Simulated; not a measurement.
# BaO (Fm-3m): phonons and vibrational spectra

Task: relax BaO (Fm-3m), then find its harmonic phonons.

Method: DFT LDA, scalar-relativistic, plane waves, PAW.

The database entry behind the starting cell differs from later determinations by our own check (about 0.7 % short), so it need not match the best structure at ambient conditions.

## 1. Starting point

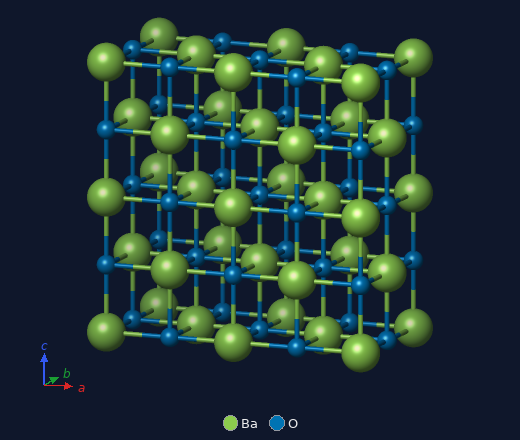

The starting structure, seen slightly off an axis (barium green, oxygen blue). 2×1×2 cells are drawn. This picture shows the conventional cell, with its axes. Some periodic images of atoms are drawn too.

Coordinates:

```cif
data_structure
_symmetry_space_group_name_H-M 'P 1'
_symmetry_Int_Tables_number 1
_cell_length_a 3.8891
_cell_length_b 3.8891
_cell_length_c 3.8891
_cell_angle_alpha 60.000
_cell_angle_beta 60.000
_cell_angle_gamma 60.000
_cell_volume 41.59
loop_
_atom_site_label
_atom_site_type_symbol
_atom_site_fract_x
_atom_site_fract_y
_atom_site_fract_z
_atom_site_occupancy
Ba1 Ba 0.00000 0.00000 0.00000 1
O2 O 0.50000 0.50000 0.50000 1
```

## 2. Relaxation

The cell and atoms are relaxed, since residual forces and stress would shift the frequencies.

The input, input.yaml:

```yaml
crystal:
  lattice:
    - [0.0, 2.75, 2.75]
    - [2.75, 0.0, 2.75]
    - [2.75, 2.75, 0.0]
  atoms:
    - { symbol: Ba, position: [0.0, 0.0, 0.0] }
    - { symbol: O, position: [0.5, 0.5, 0.5] }
kpoints:
  mp_grid: { grid: [8, 8, 8] }
hamiltonian:
  xc: lda
scf:
  occupations: { method: gaussian, width: 0.02 }
output:
  forces: true
  stress: true
  eigenvalues: true
relax:
  adjacent_minimum: "off"
  f_tol: 0.005
  max_steps: 80
  cell: { stress_tol: 0.05 }
```

Command:

```bash
> dft run input.yaml --threads 4 --pin off --max-ram 7168MiB --backend cpu --events-out ev --progress --plain --runs-dir out
```

Numbers of over 12 decimals in the logs are rounded to 6 here.

Log:

```text
Engine: dft, aarch64-unknown-linux-gnu
Pseudopotentials: kind: paw
Pseudopotential: Ba, paw, valence charge 10, recommended cutoff 420 eV (normal), Ba.paw
Pseudopotential: O, paw, valence charge 6, recommended cutoff 420 eV (normal), O.paw
Functional definition: SPW92
  exchange = slater_x
  correlation = pw_c
Crystal: 2 atoms, lattice volume = 41.594 Å³
Basis set: ecut = 420 eV, 869 PW (Γ)
Bands: 12, of which v1, the nominal top of the filled ones, is band 8 counted from 1 (7 counted from 0)
Symmetry: 48 space group operations
Space group: Fm-3m (ITA 225), of the structure as read, at distance tolerance 3.5e-5 Å
k-points: 29 of 512
Non-local potential: Ba, projectors of the file, l = 0: 3, l = 1: 2, l = 2: 2, l = 3: 2
Non-local potential: O, projectors of the file, l = 0: 2, l = 1: 2, l = 2: 1
PAW form: soft (Blöchl's): semilocal exchange-correlation on the pseudo side does not see the compensation charge
PAW frozen core: Ba, regenerated for the run's functional, and the local potential with it (the file was generated under x = pbe(κ = 0.804, μ = 0.219515), c = pbe(β = 0.066725))
PAW frozen core: O, regenerated for the run's functional, and the local potential with it (the file was generated under x = pbe(κ = 0.804, μ = 0.219515), c = pbe(β = 0.066725))
PAW one-centre angular grid: Ba, 194 points (default); XC on 64 Gauss nodes
PAW one-centre angular grid: O, 110 points (default); XC on 64 Gauss nodes
Initial density: superposition of atomic densities (neutral atoms: chi_scale 0, normalization atom), corrected by the library's trained network
Initial wavefunctions: pseudopotential atomic-orbital guess
Functional: x = slater, c = lda
SCF iter   1: F=—  HF=-6337.609394 eV  |F-HF|=—  |Δ(HF+E_count)|=         —  Δρ=1.46e-2  dr2=9.67e-2  ethr=1.77e-3  ⟨swp⟩=8.8  Hψ=2938  notcnv=0
preconditioner: auto → none  [insulator: Δε(μ)=1.575 eV  Ē_g=13.089 eV  σ=0.020 eV  W_gap=1.00  n_scr=14 (ndim 8)  ℏωp=21.5 eV  f_vac=0.000  D(μ)=0.00/eV (n_scr^D=0)  ε∞_Penn≈3.7]
SCF iter   2: F=—  HF=-6337.588724 eV  |F-HF|=—  |Δ(HF+E_count)|=   2.07e-2  Δρ=2.96e-3  dr2=4.19e-3  ethr=6.04e-4  ⟨swp⟩=2.6  Hψ=764  notcnv=0
SCF iter   3: F=—  HF=-6337.587915 eV  |F-HF|=—  |Δ(HF+E_count)|=   8.10e-4  Δρ=7.89e-4  dr2=1.06e-4  ethr=2.62e-5  ⟨swp⟩=2.1  Hψ=530  notcnv=0
SCF iter   4: F=—  HF=-6337.587886 eV  |F-HF|=—  |Δ(HF+E_count)|=   2.82e-5  Δρ=1.43e-4  dr2=7.76e-6  ethr=6.64e-7  ⟨swp⟩=2.0  Hψ=447  notcnv=0
SCF iter   5: F=—  HF=-6337.587885 eV  |F-HF|=—  |Δ(HF+E_count)|=   1.16e-6  Δρ=1.81e-5  dr2=1.24e-7  ethr=4.85e-8  ⟨swp⟩=2.0  Hψ=449  notcnv=0
SCF iter   6: F=-6337.587885 eV  HF=-6337.587885 eV  |F-HF|=9.84e-9  |Δ(HF+E_count)|=   2.55e-8  Δρ=5.01e-6  dr2=1.10e-8  ethr=6.25e-10  ⟨swp⟩=4.8  Hψ=1483  notcnv=0
SCF 1 converged in 6 iterations: F = -6337.587885 eV  dr2 = 1.10e-8
  greatest PAW one-centre occupation: 0.956 electrons in one spin orbital (limit 2), on the Ba atom at site 0 (counted from 0), in its partial waves of l = 0
relax step   1: F+E_penalty+E_count = -6337.58788527 eV  Δ(F+E_penalty+E_count) = +0.000e0 eV  max|allowed force component| = 1.252e-29 eV/Å  Δτ_max = 0.0000 Å  P = -2.868 GPa  Ω = 41.594 Å³  (6 SCF iters, dr2 threshold 1.00e-7 eV, accepted)
Crystal: 2 atoms, lattice volume = 37.250 Å³
Basis set: ecut = 420 eV, 725 PW (Γ)
Initial density: handed on by an earlier stage of this run
Initial wavefunctions: those handed on with the density
iter 1 solved again at ethr=4.50e-5 eV; its pass at ethr=3.10e-3 eV (dr2=7.20e-3 eV) is discarded
SCF iter   1: F=—  HF=-6337.546297 eV  |F-HF|=—  |Δ(HF+E_count)|=         —  Δρ=5.45e-3  dr2=7.47e-3  ethr=4.50e-5  ⟨swp⟩=1.9  Hψ=3467  notcnv=0
preconditioner: auto → none  [insulator: Δε(μ)=1.395 eV  Ē_g=13.609 eV  σ=0.020 eV  W_gap=1.00  n_scr=8 (ndim 8)  ℏωp=22.8 eV  f_vac=0.000  D(μ)=0.00/eV (n_scr^D=0)  ε∞_Penn≈3.8]
SCF iter   2: F=—  HF=-6337.545260 eV  |F-HF|=—  |Δ(HF+E_count)|=   1.04e-3  Δρ=1.35e-3  dr2=3.63e-4  ethr=4.50e-5  ⟨swp⟩=2.0  Hψ=541  notcnv=0
SCF iter   3: F=—  HF=-6337.545387 eV  |F-HF|=—  |Δ(HF+E_count)|=   1.27e-4  Δρ=4.50e-4  dr2=4.52e-5  ethr=2.27e-6  ⟨swp⟩=1.8  Hψ=392  notcnv=0
SCF iter   4: F=—  HF=-6337.545407 eV  |F-HF|=—  |Δ(HF+E_count)|=   1.98e-5  Δρ=2.78e-5  dr2=1.36e-7  ethr=2.83e-7  ⟨swp⟩=2.5  Hψ=573  notcnv=0
iter 5 did not close the SCF: its close was put off for the readings that it lacked (scf_convergence_deferred on its scf_iter line)
SCF iter   5: F=-6337.545406 eV  HF=-6337.545406 eV  |F-HF|=7.09e-10  |Δ(HF+E_count)|=   3.36e-8  Δρ=1.78e-6  dr2=1.06e-9  ethr=8.51e-10  ⟨swp⟩=2.0  Hψ=552  notcnv=0
SCF iter   6: F=-6337.545406 eV  HF=-6337.545406 eV  |F-HF|=3.64e-12  |Δ(HF+E_count)|=  1.26e-10  Δρ=1.90e-7  dr2=5.11e-12  ethr=6.62e-12  ⟨swp⟩=1.9  Hψ=1029  notcnv=0
SCF 2 converged in 6 iterations: F = -6337.545406 eV  dr2 = 5.11e-12
  greatest PAW one-centre occupation: 0.957 electrons in one spin orbital (limit 2), on the Ba atom at site 0 (counted from 0), in its partial waves of l = 0
relax step   2: F+E_penalty+E_count = -6337.54540649 eV  Δ(F+E_penalty+E_count) = +4.248e-2 eV  max|allowed force component| = 4.273e-30 eV/Å  Δτ_max = 0.0000 Å  P = +7.859 GPa  Ω = 37.250 Å³  energy of the carried Pulay correction = +1.145e-2 eV  (6 SCF iters, dr2 threshold 2.00e-7 eV, rejected (line search))
Crystal: 2 atoms, lattice volume = 40.336 Å³
Basis set: ecut = 420 eV, 749 PW (Γ)
iter 1 solved again at ethr=3.64e-5 eV; its pass at ethr=3.10e-3 eV (dr2=5.82e-3 eV) is discarded
SCF iter   1: F=—  HF=-6337.604705 eV  |F-HF|=—  |Δ(HF+E_count)|=         —  Δρ=4.47e-3  dr2=5.93e-3  ethr=3.64e-5  ⟨swp⟩=1.6  Hψ=3313  notcnv=0
preconditioner: auto → none  [insulator: Δε(μ)=1.661 eV  Ē_g=13.287 eV  σ=0.020 eV  W_gap=1.00  n_scr=14 (ndim 8)  ℏωp=21.9 eV  f_vac=0.002  D(μ)=0.00/eV (n_scr^D=0)  ε∞_Penn≈3.7]
SCF iter   2: F=—  HF=-6337.603900 eV  |F-HF|=—  |Δ(HF+E_count)|=   8.06e-4  Δρ=9.83e-4  dr2=2.46e-4  ethr=3.64e-5  ⟨swp⟩=2.0  Hψ=536  notcnv=0
SCF iter   3: F=—  HF=-6337.603987 eV  |F-HF|=—  |Δ(HF+E_count)|=   8.73e-5  Δρ=3.24e-4  dr2=2.88e-5  ethr=1.54e-6  ⟨swp⟩=1.7  Hψ=421  notcnv=0
SCF iter   4: F=—  HF=-6337.604001 eV  |F-HF|=—  |Δ(HF+E_count)|=   1.38e-5  Δρ=2.73e-5  dr2=1.83e-7  ethr=1.80e-7  ⟨swp⟩=2.3  Hψ=515  notcnv=0
SCF iter   5: F=—  HF=-6337.604002 eV  |F-HF|=—  |Δ(HF+E_count)|=   1.06e-6  Δρ=1.08e-6  dr2=3.39e-10  ethr=1.14e-9  ⟨swp⟩=2.1  Hψ=522  notcnv=0
SCF iter   6: F=—  HF=-6337.604002 eV  |F-HF|=—  |Δ(HF+E_count)|=  9.55e-11  Δρ=3.02e-7  dr2=2.23e-11  ethr=1.00e-12  ⟨swp⟩=7.6  Hψ=1953  notcnv=0
SCF iter   7: F=-6337.604002 eV  HF=-6337.604002 eV  |F-HF|=9.09e-13  |Δ(HF+E_count)|=  9.09e-13  Δρ=4.89e-8  dr2=7.89e-13  ethr=1.00e-12  ⟨swp⟩=5.5  Hψ=1391  notcnv=0
SCF 3 converged in 7 iterations: F = -6337.604002 eV  dr2 = 7.89e-13
relax step   3: F+E_penalty+E_count = -6337.60400195 eV  Δ(F+E_penalty+E_count) = -1.612e-2 eV  max|allowed force component| = 2.810e-29 eV/Å  Δτ_max = 0.0000 Å  P = -0.360 GPa  Ω = 40.336 Å³  energy of the carried Pulay correction = +3.189e-3 eV  (7 SCF iters, accepted)
[...]
relax step   4: F+E_penalty+E_count = -6337.60463621 eV  Δ(F+E_penalty+E_count) = -6.343e-4 eV  max|allowed force component| = 5.851e-30 eV/Å  Δτ_max = 0.0000 Å  P = +0.021 GPa  Ω = 40.162 Å³  energy of the carried Pulay correction = +3.639e-3 eV  (6 SCF iters, dr2 threshold 2.00e-7 eV, accepted)
[...]
relax step   5: F+E_penalty+E_count = -6337.60146194 eV  Δ(F+E_penalty+E_count) = +3.174e-3 eV  max|allowed force component| = 7.297e-30 eV/Å  Δτ_max = 0.0000 Å  P = -0.108 GPa  Ω = 40.162 Å³  stress off target by 1.08e-1 GPa  SCF on the basis re-selected at this cell (its energy is not comparable with the rows above)  (6 SCF iters)
[...]
relax step   6: F+E_penalty+E_count = -6337.60160236 eV  Δ(F+E_penalty+E_count) = -1.404e-4 eV  max|allowed force component| = 8.250e-30 eV/Å  Δτ_max = 0.0000 Å  P = -0.004 GPa  Ω = 40.115 Å³  energy of the carried Pulay correction = +1.237e-4 eV  (6 SCF iters, dr2 threshold 2.94e-8 eV, accepted)
iter 1 solved again at ethr=3.15e-6 eV; its pass at ethr=3.10e-3 eV (dr2=5.03e-4 eV) is discarded
SCF iter   1: F=—  HF=-6337.601580 eV  |F-HF|=—  |Δ(HF+E_count)|=         —  Δρ=4.15e-6  dr2=6.76e-9  ethr=3.15e-6  ⟨swp⟩=2.1  Hψ=3641  notcnv=0
eigensolver tolerance schedule: the retry pair's looser diagonalisation over-reported the residual by 74480.79 of it (diagonalisation noise at an unbounded share of the residual, at the tolerance the schedule requests for it); recorded, not acted on — ethr = c·dr2/N_el stays at c = 1.0e-1
SCF iter   2: F=—  HF=-6337.601580 eV  |F-HF|=—  |Δ(HF+E_count)|=   9.71e-7  Δρ=4.44e-6  dr2=6.96e-9  ethr=4.22e-11  ⟨swp⟩=3.2  Hψ=802  notcnv=0
SCF iter   3: F=—  HF=-6337.601580 eV  |F-HF|=—  |Δ(HF+E_count)|=   1.08e-9  Δρ=2.36e-6  dr2=1.98e-9  ethr=4.22e-11  ⟨swp⟩=1.0  Hψ=348  notcnv=0
iter 4 did not close the SCF: its close was put off for the readings that it lacked (scf_convergence_deferred on its scf_iter line)
SCF iter   4: F=-6337.601580 eV  HF=-6337.601580 eV  |F-HF|=1.09e-11  |Δ(HF+E_count)|=  3.62e-10  Δρ=2.28e-7  dr2=1.57e-11  ethr=1.24e-11  ⟨swp⟩=2.0  Hψ=433  notcnv=0
iter 5 did not close the SCF: its close was put off for the readings that it lacked (scf_convergence_deferred on its scf_iter line)
SCF iter   5: F=-6337.601580 eV  HF=-6337.601580 eV  |F-HF|=4.55e-12  |Δ(HF+E_count)|=  9.09e-13  Δρ=1.06e-7  dr2=4.90e-12  ethr=1.00e-12  ⟨swp⟩=1.0  Hψ=348  notcnv=0
iter 6 did not close the SCF: its close was put off for the readings that it lacked (scf_convergence_deferred on its scf_iter line)
SCF iter   6: F=-6337.601580 eV  HF=-6337.601580 eV  |F-HF|=6.37e-12  |Δ(HF+E_count)|=  2.73e-12  Δρ=6.44e-8  dr2=1.69e-12  ethr=1.00e-12  ⟨swp⟩=1.0  Hψ=348  notcnv=0
iter 7 did not close the SCF: its close was put off for the readings that it lacked (scf_convergence_deferred on its scf_iter line)
SCF iter   7: F=-6337.601580 eV  HF=-6337.601580 eV  |F-HF|=9.09e-13  |Δ(HF+E_count)|=  3.64e-12  Δρ=3.37e-8  dr2=4.63e-13  ethr=1.00e-12  ⟨swp⟩=1.0  Hψ=348  notcnv=0
SCF iter   8: F=-6337.601580 eV  HF=-6337.601580 eV  |F-HF|=0.00e0  |Δ(HF+E_count)|=    0.00e0  Δρ=1.05e-8  dr2=4.41e-14  ethr=1.00e-12  ⟨swp⟩=3.1  Hψ=1267  notcnv=0
SCF 7 converged in 8 iterations: F = -6337.601580 eV  dr2 = 4.41e-14
relax step   7: F+E_penalty+E_count = -6337.60157951 eV  Δ(F+E_penalty+E_count) = +2.284e-5 eV  max|allowed force component| = 9.631e-30 eV/Å  Δτ_max = 0.0000 Å  P = -0.006 GPa  Ω = 40.115 Å³  stress off target by 6.46e-3 GPa  SCF on the basis re-selected at this cell (its energy is not comparable with the rows above)  (8 SCF iters)
basis re-selected at this cell: Δ(F+E_penalty+E_count) = +2.284e-5 eV, ΔP = -0.002 GPa vs the last step (what re-selecting the basis moved, of the pressure what is left beyond the Pulay correction that the steps carried, after the strain that the cell walked since its last selection, with what the two solves' SCF thresholds leave and, on support functions, any second-order correction that the steps lacked; it is no m [...]
SCF converged after 8 iterations
Free energy (F): -6337.601580 eV
Harris-Foulkes:  -6337.601580 eV  (|F-HF|=0.00e0)
Internal energy: -6337.601580 eV  (E = F + TS)
E sigma→0 (E₀):  -6337.601580 eV
Fermi energy:    9.857302 eV
--- Per-component energies (eV) ---
  E_band       = -8.012475
  E_kinetic    = 345.208750
  E_local      = -539.236525  (includes V_loc(G=0)·N_el)
  E_nonlocal   = 110.212761
  E_hartree    = 191.387112
  E_xc         = -241.652518
  E_vxc        = -232.007076  (∫ρ·V_xc dr)
  E_paw        = -5204.478236  (= ΣΔE_a)
  E_vpaw       = -74.967059  (= ΣTr[D̂ρ^β])
  E_aug_tail   = 0.002454  (compensation charges beyond the density's cutoff)
  E_ewald      = -999.424815
  E_core_change = 0.379437  (= ΣΔE_core)
  E_smearing   = -0.000000  (= −TS)
  E_closure    = 0.000000  (closes the sum)
  Σ components = -6337.601580   (vs F -6337.601580, Δ=0.00e0)
--- Forces (eV/Å), atoms counted from 1 ---
  atom   1  Ba     0.00000000    -0.00000000     0.00000000
  atom   2  O      0.00000000    -0.00000000     0.00000000
  max |Σ_I F_I| component: 2.07e-29 eV/Å
--- Stress (GPa, compression-positive) ---
       -0.006464      -0.000000      -0.000000
       -0.000000      -0.006464      -0.000000
       -0.000000      -0.000000      -0.006464
  P = ⅓ Tr σ = -0.0065 GPa (-0.065 kbar)
--- Band table (eV; the first three rows and the last of 29) ---
  k-point 0: bands = [... 4 lower, -1.0844, 8.3717, 8.3717, 8.3717, 12.6120, 13.6469, 13.6469, 13.6469]
  k-point 1: bands = [... 4 lower, -1.1050, 8.0343, 8.1710, 8.1710, 13.2287, 13.4451, 13.9282, 13.9282]
  k-point 2: bands = [... 4 lower, -1.1536, 7.4052, 7.7427, 7.7427, 13.2379, 14.7045, 14.7045, 14.8917]
  k-point 28: bands = [... 4 lower, -1.1424, 7.3782, 8.7447, 8.7447, 13.3937, 13.3937, 16.1633, 18.4343]
--- Relaxed structure (5 steps of the walk, 4 accepted, 2 SCFs on fresh bases) ---
  F+E_penalty+E_count = -6337.60157951 eV   max|allowed force component| = 9.631e-30 eV/Å   (the final SCF, on the basis selected at the relaxed cell)
  cell:  # Å, volume = 40.1147 Å³
    - [0, 2.717009, 2.717009]
    - [2.717009, 0, 2.717009]
    - [2.717009, 2.717009, 0]
  atoms:
    - { symbol: Ba, position: [0, 0, 0] }
    - { symbol: O, position: [0.5, 0.5, 0.5] }
```

Run time: 3.2 s. Hardware: 4 threads of Arm Neoverse V1, shared host; peak memory 0.26 GiB.

The steps of the relaxation:

```
step  energy less that of the first step (eV)  largest force component (eV/Å)  pressure (GPa)  volume (Å³)
   1                                   0.0000                          0.0000           -2.87        41.59
   2                                   0.0425                          0.0000            7.86        37.25
   3                                  -0.0161                          0.0000           -0.36        40.34
   4                                  -0.0168                          0.0000            0.02        40.16
  5*                                  -0.0136                          0.0000           -0.11        40.16
   6                                  -0.0137                          0.0000            0.00        40.11
  7*                                  -0.0137                          0.0000           -0.01        40.11
```

Relaxation steps marked * repeat the geometry before them on a plane-wave basis chosen anew for their cell, so energy and pressure can jump there. Relaxation step 2 was tried and not accepted.

The run keeps the 48 symmetry operations that it works with, so distortions that break them were not tested.

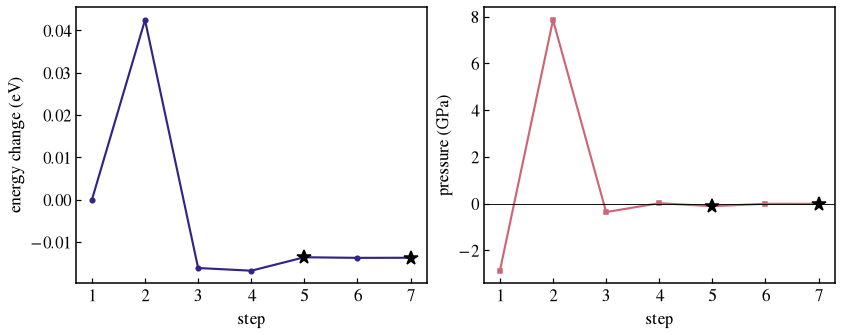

Energy and pressure along the relaxation. Stars mark steps on a basis chosen anew.

```
conventional cell, symmetrised  before  after  change
                         a (Å)   5.500  5.434  -1.2 %
                         b (Å)   5.500  5.434  -1.2 %
                         c (Å)   5.500  5.434  -1.2 %
              volume (Å³/atom)   20.80  20.06  -3.6 %
```

Final coordinates:

```xyz
2
Lattice="0.0000 2.7170 2.7170 2.7170 0.0000 2.7170 2.7170 2.7170 0.0000" Properties=species:S:1:pos:R:3 pbc="T T T"
Ba    0.0000    0.0000    0.0000
O     2.7170    2.7170    2.7170
```

Numbers from this step:

| Item | Value |
| --- | --- |
| pressure | -0.006464 GPa |
| gap on the k-mesh | 1.685 eV |
| volume per atom | 20.06 Å³ |
| direct gap on mesh | 1.685 eV |

In this step the volume went from 20.80 to 20.06 Å³/atom.

## 3. Relaxing to small forces for the phonons

Phonons need a cell at rest on their own settings, so the relaxation is repeated with tight tolerances on forces and stress on the k mesh and occupations of the first response run.

input.yaml, the sections that differ from step 2:

```yaml
crystal:
  lattice:
    - [0.0, 2.7170090071, 2.7170090071]
    - [2.7170090071, 0.0, 2.7170090071]
    - [2.7170090071, 2.7170090071, 0.0]
  atoms:
    - { symbol: Ba, position: [0.0, 0.0, 0.0] }
    - { symbol: O, position: [0.5, 0.5, 0.5] }
scf:
  occupations: { method: fixed }
relax:
  adjacent_minimum: "off"
  f_tol: 0.001
  max_steps: 60
  cell: { stress_tol: 0.01 }
# kpoints, hamiltonian, output: as in step 2
```

Log:

```text
[...]
Crystal: 2 atoms, lattice volume = 40.115 Å³
Basis set: ecut = 420 eV, 749 PW (Γ)
Bands: 12, of which v1, the nominal top of the filled ones, is band 8 counted from 1 (7 counted from 0)
Symmetry: 48 space group operations
[...]
k-points: 29 of 512
[...]
k-point 28: bands = [... 4 lower, -1.1424, 7.3782, 8.7447, 8.7447, 13.3937, 13.3937, 16.1633, 18.4343]
--- Relaxed structure (1 steps of the walk, 1 accepted, 1 SCFs on fresh bases) ---
[...]
cell:  # Å, volume = 40.1147 Å³
    - [0.0, 2.7170090071, 2.7170090071]
    - [2.7170090071, 0.0, 2.7170090071]
    - [2.7170090071, 2.7170090071, 0.0]
  atoms:
    - { symbol: Ba, position: [0.0, 0.0, 0.0] }
    - { symbol: O, position: [0.5, 0.5, 0.5] }
[key lines of the parts left out:]
SCF converged after 7 iterations
Free energy (F): -6337.601580 eV
Fermi energy:    9.014995 eV
P = ⅓ Tr σ = -0.0065 GPa (-0.065 kbar)
```

Wall time 0.99 s (4 threads); peak memory 0.24 GiB.

Little changed from the start: no atom moved by 0.005 Å and no cell edge by 0.1 %.

Numbers from this step:

```yaml
pressure: -0.006465 GPa
```

The forces vanish by symmetry and the pressure is -0.006 GPa, within the tolerances set. The cell now holds 20.06 Å³/atom.

(Part 1 of 3 ends here.)

[Logs are printed without paths, hosts, clocks, repeated set-up lines and the standing remarks that a program may print on its own settings, such as how far it seeks lower states.]

[Hosts, paths, dates, database ids (printed as entryN), source tags and the programs' standing remarks are cut or masked in the printed files.]
